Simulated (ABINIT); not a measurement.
AlGaN2 (P-4m2), treated twice.

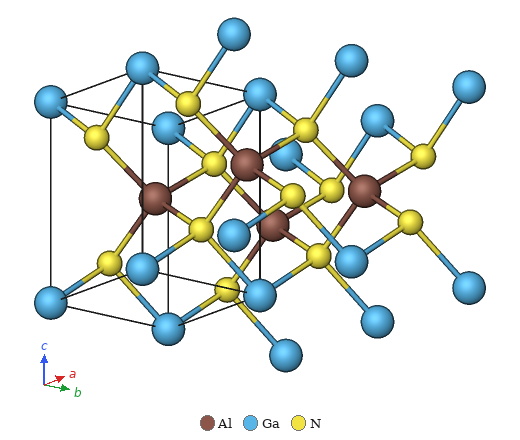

The structure (aluminium brown, gallium blue, nitrogen yellow). 2×2×1 cells are drawn. Some periodic images of atoms are drawn too.

It takes space group P-4m2 (No. 115, tetragonal). Conventional cell: a = 3.141 Å, b = 3.141 Å, c = 4.424 Å, α = 90.00°, β = 90.00°, γ = 90.00°. Nearest to Al lie 4 N at 1.89 Å. Ga has 4 N at 1.95 Å nearest. Nearest to N lie 2 Al at 1.89 Å and 2 Ga at 1.95 Å. Farther neighbours and most contacts between anions are not listed.

```
Al Ga N
1.0
     3.14088    0.00000    0.00000
     0.00000    3.14088    0.00000
     0.00000    0.00000    4.42384
Al Ga N
1 1 2
Direct
  0.50000 0.50000 0.50000
  0.00000 0.00000 0.00000
  0.50000 0.00000 0.73826
  0.00000 0.50000 0.26174
```

The cell and positions are those that the Materials Project relaxed with its own functionals (PBE, PBE+U or r2SCAN), kept fixed.

The first (ABINIT, G0W0 on LDA, norm-conserving files, 4×4×2 mesh, 45 bands, screening to 106.1 eV, Godby-Needs plasmon pole) moved the gap on the mesh from 2.87 eV to 4.17 eV.

Q: What gap does the second give (ABINIT, evGW on LDA, norm-conserving files, 4×4×2 mesh, 45 bands, screening to 106.1 eV, Godby-Needs plasmon pole, carried to self-consistency)?

4.72 eV, that is +0.55 eV from the first. Updating W too weakens the screening and widens the gap further.

The 4×4×2 mesh is coarse for this cell, which bears on the long-range parts of exchange and screening.

In the updated screening the q = 0 part is built from Kohn-Sham bands under a rigid shift, the other q from the quasiparticle levels.

Measured cost of this study's runs, whether or not they are used above (ABINIT, LDA, AlGaN2, 4 atoms, cutoff 45 Ha), all on 4 MPI ranks of Arm Neoverse V1, shared host:

| run | k-mesh | bands | screening cutoff | frequencies | runs | wall time |
| --- | --- | --- | --- | --- | --- | --- |
| SCF | 6×6×6 | – | – | – | 1 | 44 s |
| states at fixed density | 4×4×2 | 49 | – | – | 1 | 16 s |
| screening | 4×4×2 | 45 | 3.9 Ha | plasmon pole | 1 | 16 s |
| G0W0 self-energy | 4×4×2 | 45 | 3.9 Ha | plasmon pole | 1 | 4 s |
| screening, one cycle | 4×4×2 | 45 | 3.9 Ha | plasmon pole | 6 | 6.8 to 13 s each |
| evGW self-energy, one cycle | 4×4×2 | 45 | 3.9 Ha | plasmon pole | 3 | 41 s each |

Each time is that of one step. Some steps read the files of earlier runs, which need not all be listed here.

[Paths, hosts, dates, memory and timing lines, banners, echoed tables and standing remarks are left out of the program output.]

[Logs are printed without paths, hosts, clocks, repeated set-up lines and the standing remarks that a program may print on its own settings, such as how far it seeks lower states.]

[Runs of the session that timed out or met a known fault of the program may be left out.]

[Hosts, paths, dates, database ids (printed as entryN), source tags and the programs' standing remarks are cut or masked in the printed files.]

[G0W0 gaps are taken among the corrected bands and points alone; a level outside them can change the order at an edge.]

[Where the unnamed code stands beside ABINIT at settings called matched, ABINIT's density can come from a denser mesh and the files from another edition; pairs whose starting gaps differed by over 0.03 eV were left out, so agreement reads better than it is.]
